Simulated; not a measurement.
**Run report: CHOSi (charge +1), single-point calculation**

System: CHOSi, charge +1.
Method: RKS wB97M-V/def2-TZVPP.

The geometry comes from this level: PBE0-D4/def2-TZVP.

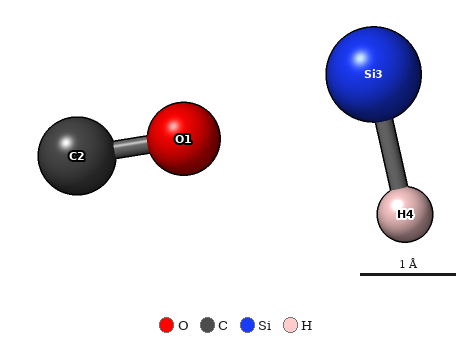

**Figure 1.** The input geometry (ball-and-stick view, seen on its broad side; atoms are numbered from 1 in the order of the input). Bond lengths as drawn: C–O 1.14 Å and H–Si 1.51 Å.

Key numbers:

| quantity | value |
| --- | --- |
| outcome | converged |
| total energy | −10967.3254 eV |
| SCF solution under orbital rotations | stable |
| hardware | 2 threads of Arm Neoverse V1, 23 GiB of memory available, shared host |
| wall time | 3.3 s (CPU time 6.3 s) |
| peak memory | 0.21 GiB |

The input:
```yaml
crystal:
  periodic: [false, false, false]
  atoms:
    - {symbol: O, position_ang: [-0.239207, 0.041156, 0.769536]}
    - {symbol: C, position_ang: [-0.686750, -0.160472, 1.800059]}
    - {symbol: Si, position_ang: [0.698359, 0.723343, -1.007724]}
    - {symbol: H, position_ang: [0.227588, -0.604027, -1.561870]}
basis:
  gaussian: {orbitals: def2-TZVPP}
total_charge: 1
hamiltonian: {xc: {name: wB97M-V}}
```

Run as:
```bash
dft run in.yaml --threads 2 --pin off --events-out ev --progress --plain --max-ram 4352MiB
```

The program's output:
```
Functional definition: wB97M-V
  name "wB97M-V"
  cite "Mardirossian & Head-Gordon, J. Chem. Phys. 144, 214110 (2016) doi:10.1063/1.4952647"
  cite "Becke, J. Chem. Phys. 107, 8554 (1997) doi:10.1063/1.475007"
  cite "Vydrov & Van Voorhis, J. Chem. Phys. 133, 244103 (2010) doi:10.1063/1.3521275"
  # Of w^i u^j: cxij and so on, Table III.
  parameter omega = 0.3/bohr
  parameter cx = 0.15
  parameter cx01 = 1.007
  parameter cx10 = 0.259
  parameter css00 = 0.443
  parameter css04 = -1.437
  parameter css10 = -4.535
  parameter css20 = -3.390
  parameter css43 = 4.278
  parameter cos00 = 1.000
  parameter cos10 = 1.358
  parameter cos20 = 2.924
  parameter cos21 = -8.812
  parameter cos60 = -1.390
  parameter cos61 = 9.142
  parameter b = 6.0
  parameter c = 0.01
  gx(w, u) = 1 - cx + cx01*u + cx10*w
  gss(w, u) = css00 + css04*u^4 + css10*w + css20*w^2 + css43*w^4*u^3
  gos(w, u) = cos00 + cos10*w + (cos20 + cos21*u)*w^2 + (cos60 + cos61*u)*w^6
  exchange = spin_sum(e_x_unif_sr(omega)*gx(b97_w, b97_u_x)) + cx*exact_x_sr(omega) + exact_x_lr(omega)
  correlation = spin_sum(e_c_pw_mod_same_spin*gss(b97_w, b97_u_same))
      + integral(e_c_pw_mod_opposite_spin*gos(b97_w_opposite, b97_u_opposite)) + vv10(b, c)
681 factors; their error is unknown
139 factors; integrals over basis functions are off by at most 3.0e-5 eV
mean field evaluation 1: about -10959.3429 eV, gradient 7.1e1 eV
mean field evaluation 2: about -10951.9294 eV, gradient 9.7e1 eV
mean field evaluation 4: about -10967.3042 eV, gradient 1.8e0 eV
mean field evaluation 8: about -10967.3177 eV, gradient 3.3e-2 eV
mean field evaluation 16: about -10967.3253 eV, gradient 6.5e-5 eV
mean field -10967.32533897 eV, -403.0417722872 hartree, gradient 6.5e-5 eV, S^2 0.000000; 0 other end points of the search recorded, 0 dependent functions left out
reference -10967.32538131 eV, -403.0417738431 hartree; 14, 14 occupied and 104, 104 virtual orbitals, 681 factors
Total energy: -10967.32538131 eV, -403.0417738431 hartree
```
